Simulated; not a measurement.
**FeCo3: single-point calculation**

System: FeCo3 (Pm-3m, 4 atoms in the cell).
Method: DFT r2SCAN, scalar-relativistic, plane waves, PAW, spin-polarised.

The structure derives from a Materials Project entry. It belongs to a series of runs on one base structure; here: smearing coarse mesh: gaussian 0.01 eV. Figures and captions count atoms from 1; the log counts them from 0 in places.

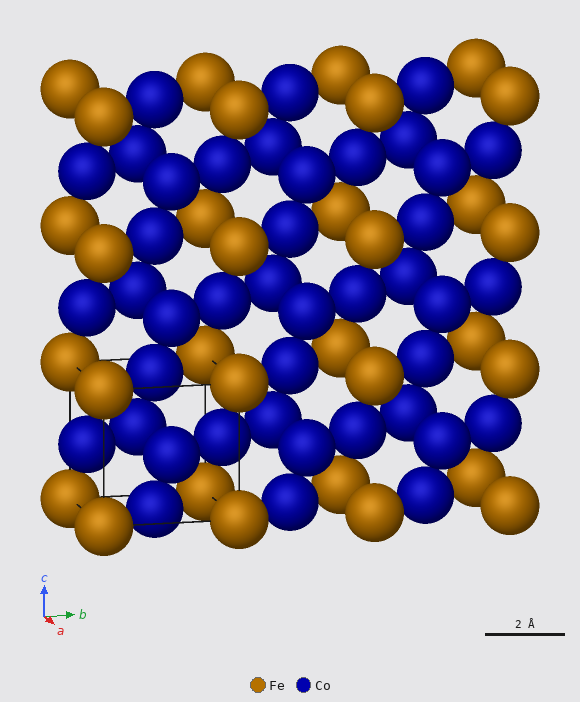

The input geometry (spheres-only view of the cell of the calculation, repeated 1 × 3 × 3, seen slightly off an axis). An atom can appear more than once, as a periodic image.

### Input file
```yaml
crystal:
  lattice:
    - [3.53570262, 0.0, 0.0]
    - [0.0, 3.53570262, 0.0]
    - [0.0, 0.0, 3.53570262]
  atoms:
    - { symbol: Fe, position: [0.0, 0.0, 0.0], spin: 3.21 }
    - { symbol: Co, position: [0.5, 0.5, 0.0], spin: 2.09 }
    - { symbol: Co, position: [0.5, 0.0, 0.5], spin: 2.09 }
    - { symbol: Co, position: [0.0, 0.5, 0.5], spin: 2.09 }
basis:
  ecutwfc: 500
kpoints:
  mp_grid: { grid: [6, 6, 6] }
hamiltonian:
  xc: r2scan
scf:
  occupations: { method: gaussian, width: 0.01 }
output:
  forces: true
  stress: true
  eigenvalues: true
  populations: true
magnetization:
  spin_polarized: true
```

Launch command:
```bash
dft run input.yaml --threads 1 --pin off --max-ram 2560MiB --backend cpu --events-out ev --progress --plain --runs-dir out
```

### What the program printed
```
Engine: dft, x86_64-unknown-linux-gnu
Pseudopotentials: kind: paw
Pseudopotential: Fe, paw, valence charge 16, recommended cutoff 500 eV (meta_gga), Fe.paw
Pseudopotential: Co, paw, valence charge 17, recommended cutoff 500 eV (meta_gga), Co.paw
Functional definition: r2SCAN
  parameter k0 = 0.174
  parameter k1 = 0.065
  parameter a1 = 4.9479
  exchange = r2scan_x(k0 = k0, k1 = k1, a1 = a1)
  correlation = r2scan_c
Crystal: 4 atoms, lattice volume = 44.201 Å³
Basis set: ecut = 500 eV, 1141 PW (Γ), exchange–correlation on 108×108×108 points (64 copies of the dense FFT grid, shifted against one another)
Bands: 46, of which v1, the nominal top of the filled ones, is band 34 counted from 1 (33 counted from 0)
Symmetry: 48 space group operations
Space group: Pm-3m (ITA 221), of the structure as read, at distance tolerance 3.5e-5 Å
Magnetic group: BNS 221.92 (UNI 1594), of the structure as read, at distance tolerance 3.5e-5 Å
k-points: 20 of 216
Non-local potential: Fe, projectors of the file, l = 0: 3, l = 1: 2, l = 2: 3, l = 3: 1
Non-local potential: Co, projectors of the file, l = 0: 3, l = 1: 2, l = 2: 3, l = 3: 1
PAW form: soft (Blöchl's): semilocal exchange-correlation on the pseudo side does not see the compensation charge
PAW frozen core: Fe, regenerated for the run's functional (the file was generated under x = pbe(κ = 0.804, μ = 0.2195149727645171), c = pbe(β = 0.06672455060314922))
PAW frozen core: Co, regenerated for the run's functional (the file was generated under x = pbe(κ = 0.804, μ = 0.2195149727645171), c = pbe(β = 0.06672455060314922))
PAW one-centre angular grid: Fe, 590 points (default); XC on 160 Gauss nodes
PAW one-centre angular grid: Co, 590 points (default); XC on 160 Gauss nodes
Initial density: superposition of atomic densities (chi_scale 0.1, normalization cell)
Starting moments: Σ|m| = 9.48 μB on 4 of 4 sites
Initial wavefunctions: pseudopotential atomic-orbital guess
Functional: x = r2scan, c = r2scan; τ floored in thin density (d = 2e-4 eV/Å³)
SCF iter   1: F=—  HF=-19878.639125 eV  |F-HF|=—  |Δ(HF+E_count)|=         —  Δρ=8.64e-2 (↑3.37e-2 ↓8.64e-2)  dr2=3.58e0  dr2_τ=3.07e-2  dr2_m=4.08e-1  M=8.476 μB ∫|m|=8.955 μB  β_m=1.00  ethr=3.10e-3  ⟨swp⟩=5.5  Hψ=6240  notcnv=0
Mixer restart at iter 1: flushing history
preconditioner: auto → Resta (q_TF=auto, 2.924 Å⁻¹)  ε∞=12.9  [insulator: Δε(μ)=0.014 eV  Ē_g=9.567 eV  σ=0.010 eV  W_gap=0.60  n_scr=18 (ndim 8)  ℏωp=33.0 eV  f_vac=0.000  D(μ)=6.57/eV (n_scr^D=92)  ε∞_Penn≈12.9]
spin=Collinear: Resta preconditioning applied to the charge; magnetization (m = ρ↑ − ρ↓) channel mixes plain (no charge-response kernel on spin).
SCF iter   2: F=—  HF=-19878.180211 eV  |F-HF|=—  |Δ(HF+E_count)|=   4.59e-1  Δρ=2.65e-2 (↑9.83e-3 ↓2.65e-2)  dr2=2.66e-1  dr2_τ=2.61e-2  dr2_m=7.49e-2  M=8.391 μB ∫|m|=9.295 μB  β_m=1.00  ethr=3.10e-3  ⟨swp⟩=2.7  Hψ=3168  notcnv=0  defer=154  κ⁻¹=1.0e0(r=1)
preconditioner: auto → Kerker (q_TF=auto, 2.924 Å⁻¹)  [metal: Δε(μ)=0.005 eV  Ē_g=9.576 eV  σ=0.010 eV  W_gap=0.28  n_scr=18 (ndim 8)  ℏωp=33.0 eV  f_vac=0.000  D(μ)=10.42/eV (n_scr^D=202)]
spin=Collinear: Kerker preconditioning applied to the charge; magnetization (m = ρ↑ − ρ↓) channel mixes plain (no charge-response kernel on spin).
SCF iter   3: F=—  HF=-19878.844080 eV  |F-HF|=—  |Δ(HF+E_count)|=         —  Δρ=3.47e-2 (↑1.35e-2 ↓3.47e-2)  dr2=5.20e-1  dr2_τ=2.67e-3  dr2_m=8.19e-2  M=8.583 μB ∫|m|=9.660 μB  β_m=1.00  ethr=3.97e-4  ⟨swp⟩=2.5  Hψ=2796  notcnv=0  defer=154
Mixer restart at iter 3: flushing history
SCF iter   4: F=—  HF=-19880.647591 eV  |F-HF|=—  |Δ(HF+E_count)|=    1.80e0  Δρ=6.33e-2 (↑3.89e-2 ↓6.33e-2)  dr2=2.33e0  dr2_τ=6.17e-3  dr2_m=1.18e-1  M=8.250 μB ∫|m|=9.332 μB  β_m=1.00  ethr=7.46e-5  ⟨swp⟩=3.0  Hψ=4265  notcnv=0  defer=152
SCF iter   5: F=—  HF=-19880.502668 eV  |F-HF|=—  |Δ(HF+E_count)|=   1.45e-1  Δρ=2.25e-2 (↑1.78e-2 ↓2.25e-2)  dr2=4.58e-1  dr2_τ=2.32e-2  dr2_m=2.62e-3  M=8.250 μB ∫|m|=9.287 μB  β_m=1.00  ethr=7.46e-5  ⟨swp⟩=3.2  Hψ=4352  notcnv=0  defer=156  κ⁻¹=1.0e0(r=1)
SCF iter   6: F=—  HF=-19880.619059 eV  |F-HF|=—  |Δ(HF+E_count)|=   1.16e-1  Δρ=7.48e-3 (↑6.86e-3 ↓7.48e-3)  dr2=7.73e-2  dr2_τ=4.59e-4  dr2_m=9.86e-5  M=8.250 μB ∫|m|=9.254 μB  β_m=1.00  ethr=7.46e-5  ⟨swp⟩=3.0  Hψ=3953  notcnv=0  defer=156  κ⁻¹=5.1e-2(r=2)
SCF iter   7: F=—  HF=-19880.633648 eV  |F-HF|=—  |Δ(HF+E_count)|=   1.46e-2  Δρ=4.29e-3 (↑4.06e-3 ↓4.29e-3)  dr2=2.60e-2  dr2_τ=3.71e-4  dr2_m=4.40e-5  M=8.248 μB ∫|m|=9.233 μB  β_m=1.00  ethr=7.46e-5  ⟨swp⟩=2.4  Hψ=2878  notcnv=0  defer=156  κ⁻¹=1.5e-3(r=3)
SCF iter   8: F=—  HF=-19880.615997 eV  |F-HF|=—  |Δ(HF+E_count)|=   1.77e-2  Δρ=3.20e-3 (↑3.20e-3 ↓3.06e-3)  dr2=4.66e-3  dr2_τ=1.53e-4  dr2_m=8.51e-5  M=8.219 μB ∫|m|=9.191 μB  β_m=1.00  ethr=3.88e-5  ⟨swp⟩=2.5  Hψ=3305  notcnv=0  defer=156  κ⁻¹=5.8e-4(r=4)
SCF iter   9: F=—  HF=-19880.621415 eV  |F-HF|=—  |Δ(HF+E_count)|=   5.42e-3  Δρ=3.04e-3 (↑2.25e-3 ↓3.04e-3)  dr2=5.01e-3  dr2_τ=6.04e-5  dr2_m=1.15e-4  M=8.217 μB ∫|m|=9.194 μB  β_m=1.00  ethr=6.96e-6  ⟨swp⟩=2.7  Hψ=3017  notcnv=0  defer=156  κ⁻¹=2.7e-4(r=5)
SCF iter  10: F=—  HF=-19880.626977 eV  |F-HF|=—  |Δ(HF+E_count)|=   5.56e-3  Δρ=1.78e-3 (↑1.72e-3 ↓1.78e-3)  dr2=2.85e-3  dr2_τ=1.30e-5  dr2_m=5.88e-5  M=8.222 μB ∫|m|=9.201 μB  β_m=1.00  ethr=6.96e-6  ⟨swp⟩=3.0  Hψ=3268  notcnv=0  defer=156  κ⁻¹=6.8e-5(r=6)
SCF iter  11: F=—  HF=-19880.627721 eV  |F-HF|=—  |Δ(HF+E_count)|=   7.44e-4  Δρ=4.71e-4 (↑4.71e-4 ↓3.92e-4)  dr2=2.23e-4  dr2_τ=2.28e-6  dr2_m=1.07e-5  M=8.237 μB ∫|m|=9.214 μB  β_m=1.00  ethr=4.26e-6  ⟨swp⟩=2.0  Hψ=3328  notcnv=0  defer=156  κ⁻¹=1.0e-5(r=7)
SCF iter  12: F=—  HF=-19880.627800 eV  |F-HF|=—  |Δ(HF+E_count)|=   7.86e-5  Δρ=2.44e-4 (↑2.44e-4 ↓2.34e-4)  dr2=5.16e-5  dr2_τ=9.02e-7  dr2_m=1.17e-5  M=8.235 μB ∫|m|=9.211 μB  β_m=1.00  ethr=3.33e-7  ⟨swp⟩=2.0  Hψ=2271  notcnv=0  defer=156  κ⁻¹=4.7e-6(r=8)
SCF iter  13: F=—  HF=-19880.627795 eV  |F-HF|=—  |Δ(HF+E_count)|=   4.92e-6  Δρ=1.54e-4 (↑1.19e-4 ↓1.54e-4)  dr2=7.53e-6  dr2_τ=2.72e-7  dr2_m=2.90e-6  M=8.229 μB ∫|m|=9.207 μB  β_m=1.00  ethr=7.71e-8  ⟨swp⟩=2.1  Hψ=3322  notcnv=0  defer=156  κ⁻¹=1.0e-5(r=8)
SCF iter  14: F=—  HF=-19880.627821 eV  |F-HF|=—  |Δ(HF+E_count)|=   2.62e-5  Δρ=1.04e-4 (↑1.04e-4 ↓9.45e-5)  dr2=4.53e-6  dr2_τ=1.33e-7  dr2_m=1.65e-6  M=8.227 μB ∫|m|=9.207 μB  β_m=1.00  ethr=1.12e-8  ⟨swp⟩=2.0  Hψ=3373  notcnv=0  defer=156  κ⁻¹=1.1e-5(r=8)
SCF iter  15: F=—  HF=-19880.627829 eV  |F-HF|=—  |Δ(HF+E_count)|=   7.70e-6  Δρ=7.70e-5 (↑5.90e-5 ↓7.70e-5)  dr2=4.60e-6  dr2_τ=5.65e-8  dr2_m=1.46e-7  M=8.228 μB ∫|m|=9.208 μB  β_m=1.00  ethr=6.76e-9  ⟨swp⟩=2.4  Hψ=2968  notcnv=0  defer=156  κ⁻¹=7.2e-6(r=8)
SCF iter  16: F=—  HF=-19880.627829 eV  |F-HF|=—  |Δ(HF+E_count)|=   3.31e-7  Δρ=3.14e-5 (↑3.14e-5 ↓2.62e-5)  dr2=4.70e-7  dr2_τ=9.50e-9  dr2_m=1.14e-7  M=8.228 μB ∫|m|=9.208 μB  β_m=1.00  ethr=6.76e-9  ⟨swp⟩=2.0  Hψ=2860  notcnv=0  defer=156  κ⁻¹=2.3e-5(r=8)
SCF iter  17: F=—  HF=-19880.627831 eV  |F-HF|=—  |Δ(HF+E_count)|=   2.41e-6  Δρ=1.73e-5 (↑1.73e-5 ↓1.72e-5)  dr2=1.98e-7  dr2_τ=4.26e-9  dr2_m=2.48e-9  M=8.227 μB ∫|m|=9.207 μB  β_m=1.00  ethr=7.01e-10  ⟨swp⟩=2.0  Hψ=3057  notcnv=0  defer=156  κ⁻¹=4.9e-6(r=8)
SCF iter  18: F=—  HF=-19880.627833 eV  |F-HF|=—  |Δ(HF+E_count)|=   1.61e-6  Δρ=2.93e-5 (↑1.06e-5 ↓2.93e-5)  dr2=4.11e-7  dr2_τ=4.75e-9  dr2_m=5.60e-8  M=8.226 μB ∫|m|=9.207 μB  β_m=1.00  ethr=2.96e-10  ⟨swp⟩=2.2  Hψ=3193  notcnv=0  defer=156  κ⁻¹=1.6e-6(r=8)
SCF iter  19: F=—  HF=-19880.627833 eV  |F-HF|=—  |Δ(HF+E_count)|=   1.70e-7  Δρ=8.24e-6 (↑7.47e-6 ↓8.24e-6)  dr2=3.13e-8  dr2_τ=7.02e-10  dr2_m=4.98e-10  M=8.226 μB ∫|m|=9.207 μB  β_m=1.00  ethr=2.96e-10  ⟨swp⟩=2.0  Hψ=2799  notcnv=0  defer=156  κ⁻¹=2.8e-5(r=8)
SCF iter  20: F=—  HF=-19880.627833 eV  |F-HF|=—  |Δ(HF+E_count)|=   1.62e-7  Δρ=5.34e-6 (↑2.98e-6 ↓5.34e-6)  dr2=1.97e-8  dr2_τ=1.95e-10  dr2_m=1.98e-9  M=8.226 μB ∫|m|=9.207 μB  β_m=1.00  ethr=4.67e-11  ⟨swp⟩=2.0  Hψ=3181  notcnv=0  defer=156  κ⁻¹=4.6e-5(r=8)
SCF iter  21: F=—  HF=-19880.627833 eV  |F-HF|=—  |Δ(HF+E_count)|=   6.57e-9  Δρ=1.38e-6 (↑1.24e-6 ↓1.38e-6)  dr2=9.09e-10  dr2_τ=3.69e-11  dr2_m=5.12e-11  M=8.226 μB ∫|m|=9.207 μB  β_m=1.00  ethr=2.94e-11  ⟨swp⟩=2.1  Hψ=2581  notcnv=0  defer=156  κ⁻¹=7.6e-5(r=8)
SCF iter  22: F=-19880.627833 eV  HF=-19880.627833 eV  |F-HF|=2.05e-8  |Δ(HF+E_count)|=   3.30e-8  Δρ=7.84e-6 (↑1.68e-6 ↓7.84e-6)  dr2=2.63e-8  dr2_τ=1.35e-10  dr2_m=5.58e-9  M=8.226 μB ∫|m|=9.207 μB  ethr=1.36e-12  ⟨swp⟩=6.5  Hψ=6566  notcnv=0
SCF 1 converged in 22 iterations: F = -19880.627833 eV  dr2 = 2.63e-8
  greatest PAW one-centre occupation: 1.005 electrons in one spin orbital (limit 2), on the Fe atom at site 0 (counted from 0), in its partial waves of l = 1
```

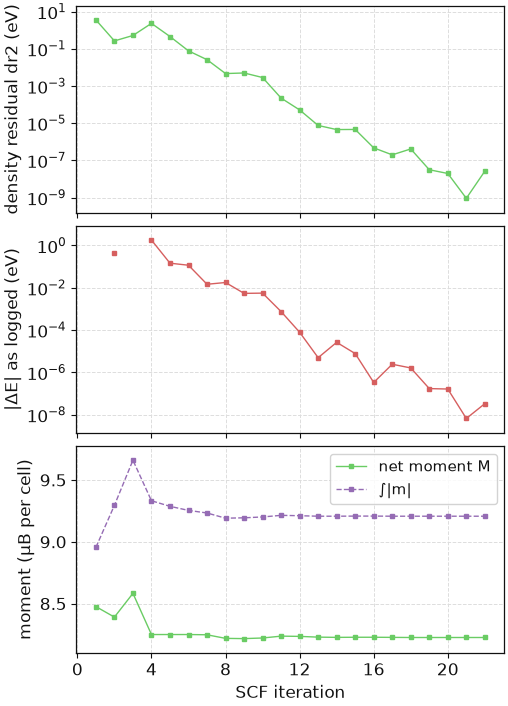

Convergence of the self-consistent field: density residual dr2, size of the energy change and magnetic moment against the SCF iteration. The residual falls unevenly and jumps up by a factor of two or more 3 times on the way down. The net moment goes from 8.5 to 8.2 μB per cell.

```
this state was not tested for a lower state beside it, because the mixer in use, unlike msr1, does not test its closes by its own steps (another_mixer; see scf.mixing.algorithm and scf.lower_state_search)
SCF converged after 22 iterations
Magnetization: 8.2259 μB (37.6130 up, 29.3870 down)
Absolute magnetization: 9.2107 μB (∫|ρ↑−ρ↓|, with the PAW one-centre terms)
Spin contamination: 0.2612 ħ² per cell (⟨S²⟩ above its minimum at these occupations)
Per-site moments (μB) at R_I (Å): [(2.930279427827833, 1.0312992107801802), (1.9080515079562905, 1.0312992107801802), (1.9080515079562903, 1.0312992107801802), (1.90805150795629, 1.0312992107801802)]
Free energy (F): -19880.627833 eV
Harris-Foulkes:  -19880.627833 eV  (|F-HF|=2.05e-8)
Internal energy: -19880.627686 eV  (E = F + TS)
E sigma→0 (E₀):  -19880.627760 eV
Entropy (-TS):   -0.000147 eV (-0.037 meV/atom)
Fermi energy:    18.709203 eV
--- Per-component energies (eV) ---
  E_band       = -1048.480834
  E_kinetic    = 1710.254492
  E_local      = -10623.251033  (includes V_loc(G=0)·N_el)
  E_nonlocal   = 1593.302018
  E_hartree    = 4458.837062
  E_xc         = -585.825040
  E_vxc        = -857.448875  (∫ρ·V_xc dr)
  E_paw        = -5951.723295  (= ΣΔE_a)
  E_vpaw       = -1845.238461  (= ΣTr[D̂ρ^β])
  E_aug_tail   = 0.000377  (compensation charges beyond the density's cutoff)
  E_vtau       = 56.241316  (kinetic-family band-sum trace: ∫τ·v_τ [+ j·A + Jᵃ·Aᵃ] dr)
  E_ewald      = -10481.047173
  E_core_change = -1.175094  (= ΣΔE_core)
  E_smearing   = -0.000147  (= −TS)
  E_closure    = -0.000000  (closes the sum)
  Σ components = -19880.627833   (vs F -19880.627833, Δ=0.00e0)
--- Forces (eV/Å), atoms counted from 1 ---
  atom   1  Fe    -0.00000000    -0.00000000     0.00000000
  atom   2  Co     0.00000000     0.00000000     0.00000000
  atom   3  Co     0.00000000    -0.00000000     0.00000000
  atom   4  Co     0.00000000    -0.00000000    -0.00000000
  max |Σ_I F_I| component: 2.33e-28 eV/Å
--- Stress (GPa, compression-positive) ---
        0.252649       0.000000       0.000000
        0.000000       0.252649       0.000000
        0.000000       0.000000       0.252649
  P = ⅓ Tr σ = 0.2526 GPa (2.526 kbar)
--- Band table (eV; the first three rows and the last of 40) ---
  k-point 0 ↑: bands = ["-81.6443", "-81.5961", "-81.5961", "-73.9819", "-43.5936", "-43.5936", "-43.5936", "-43.3350", "-43.3350", "-43.3350", "-43.3238", "-43.3238", "-43.3238", "-38.6640", "-38.6640", "-38.6640", "9.2160", "12.5618", "12.5618", "12.6553", "13.3799", "13.3799", "13.3799", "15.3428", "15.3428", "15.3428", "16.1171", "16.1171", "16.8804", "16.9295", "16.9295", "17.5131", "17.5131", "17.5131", "17.6879", "17.6879", "17.6879", "21.0343", "21.0343", "21.0343", "28.0489", "28.0489", "28.1037", "33.4844", "33.4844", "33.4844"]
  k-point 1 ↑: bands = ["-81.6414", "-81.5989", "-81.5961", "-73.9819", "-43.5884", "-43.5884", "-43.5845", "-43.3376", "-43.3376", "-43.3355", "-43.3335", "-43.3260", "-43.3260", "-38.6659", "-38.6644", "-38.6644", "9.5919", "12.6703", "12.7498", "12.8260", "13.5000", "13.5254", "13.5254", "15.1988", "15.4557", "15.4557", "15.9901", "16.1675", "16.7279", "16.7642", "16.8612", "16.8831", "16.8831", "17.4103", "17.4103", "17.5134", "17.6881", "19.3684", "22.0447", "22.0447", "28.1303", "28.1498", "30.2646", "31.9596", "31.9596", "32.4850"]
  k-point 2 ↑: bands = ["-81.6340", "-81.6062", "-81.5961", "-73.9819", "-43.5775", "-43.5775", "-43.5639", "-43.3556", "-43.3463", "-43.3463", "-43.3367", "-43.3276", "-43.3276", "-38.6699", "-38.6653", "-38.6653", "10.6499", "12.7383", "13.1956", "13.2748", "13.8354", "13.9619", "13.9619", "14.8160", "15.6607", "15.6607", "15.6970", "15.8554", "15.8554", "16.2898", "16.3398", "16.3561", "16.7131", "16.8933", "16.9093", "16.9093", "17.5140", "17.6885", "24.0982", "24.0982", "28.3505", "28.3941", "29.2390", "29.2390", "30.8739", "31.2084"]
  k-point 19 ↓: bands = ["-78.5129", "-78.5129", "-78.5129", "-69.5252", "-40.6074", "-40.4575", "-40.4575", "-40.4575", "-40.3057", "-40.3057", "-40.2496", "-40.2496", "-40.2496", "-34.2530", "-34.2530", "-34.2530", "14.0668", "14.0885", "14.0885", "14.0885", "17.6024", "17.7195", "17.7195", "17.7195", "17.8926", "17.8926", "17.8926", "17.9087", "17.9087", "18.1498", "18.1498", "18.1498", "20.3543", "20.3543", "20.3543", "20.7558", "20.7558", "20.7558", "20.8786", "20.8786", "26.2790", "26.2790", "26.2790", "26.4730", "39.9299", "39.9299"]
--- Löwdin populations: 4 sites ---
  site symbol       q [e]    m [muB]
     0     Fe     15.7264     2.9473
     1     Co     16.7561     1.8918
     2     Co     16.7561     1.8918
     3     Co     16.7561     1.8918
  spilling = 0.015002 (of n_electrons = 67.000000)
```

### File populations.tsv
```
# site	symbol	l	j	q_up	q_dn
# orbitals = lowdin
# n_electrons = 67.000000
# spilling = 0.015002
0	Fe	0_3S	-	0.993097	0.993694
0	Fe	0_4S	-	0.475045	0.499552
0	Fe	1_3P	-	2.998709	2.998429
0	Fe	2_3D	-	4.870022	1.897899
1	Co	0_3S	-	0.993555	0.993738
1	Co	0_4S	-	0.473657	0.511526
1	Co	1_3P	-	2.998931	2.998496
1	Co	2_3D	-	4.857807	2.928432
2	Co	0_3S	-	0.993555	0.993738
2	Co	0_4S	-	0.473657	0.511526
2	Co	1_3P	-	2.998931	2.998496
2	Co	2_3D	-	4.857807	2.928432
3	Co	0_3S	-	0.993555	0.993738
3	Co	0_4S	-	0.473657	0.511526
3	Co	1_3P	-	2.998931	2.998496
3	Co	2_3D	-	4.857807	2.928432
```

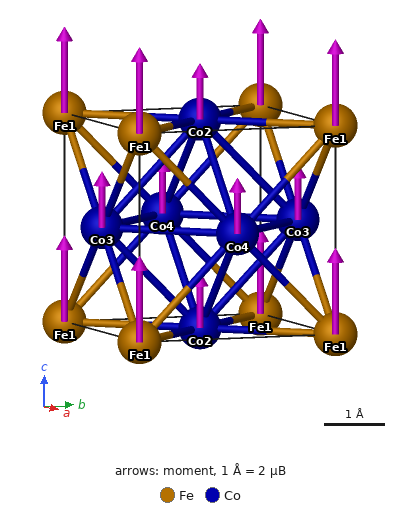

Magnetic moments of the sites as pink arrows (ball-and-stick view of the cell of the calculation, seen slightly off an axis; atoms are numbered from 1 in the order of the input); small moments hardly show. The run is collinear, so the axis drawn is arbitrary. Site moments: Fe1 (2.93 μB); all 3 Co atoms (1.91 μB). They are counted near the atoms and needn't add up to the moment of the cell.

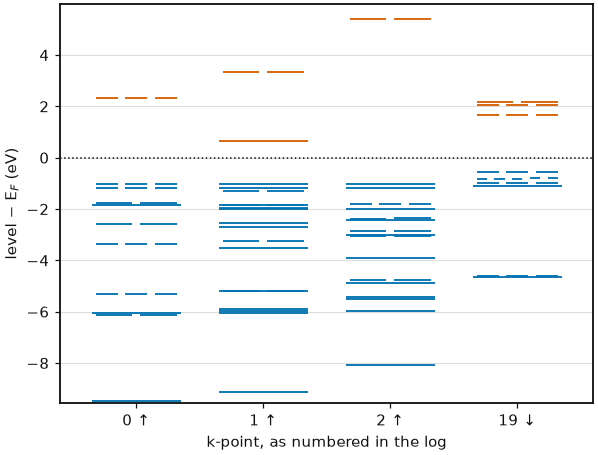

Kohn–Sham levels near the Fermi level (dotted) at the few k-points that the log prints; levels within 0.02 eV of each other stand side by side. The system is metallic on the full mesh.

### Summary

```tsv
quantity	value
outcome	converged
space group (tolerance 0.01 Å)	Pm-3m (221)
electrons treated	67
free energy	−19880.6278 eV
Fermi energy	18.709 eV
gap on the k-point mesh	none (metallic)
net moment of the cell	8.23 μB
integrated absolute moment	9.21 μB
pressure	0.25 GPa
largest force (length of the vector)	under 0.001 eV/Å
hardware	1 thread of AMD EPYC (Zen 5), 32 GiB of memory available, shared host
wall time	9.4 s
peak memory	0.57 GiB
```

The electronic state found may not be the lowest one. The program warns: the state was not tested for a lower one.
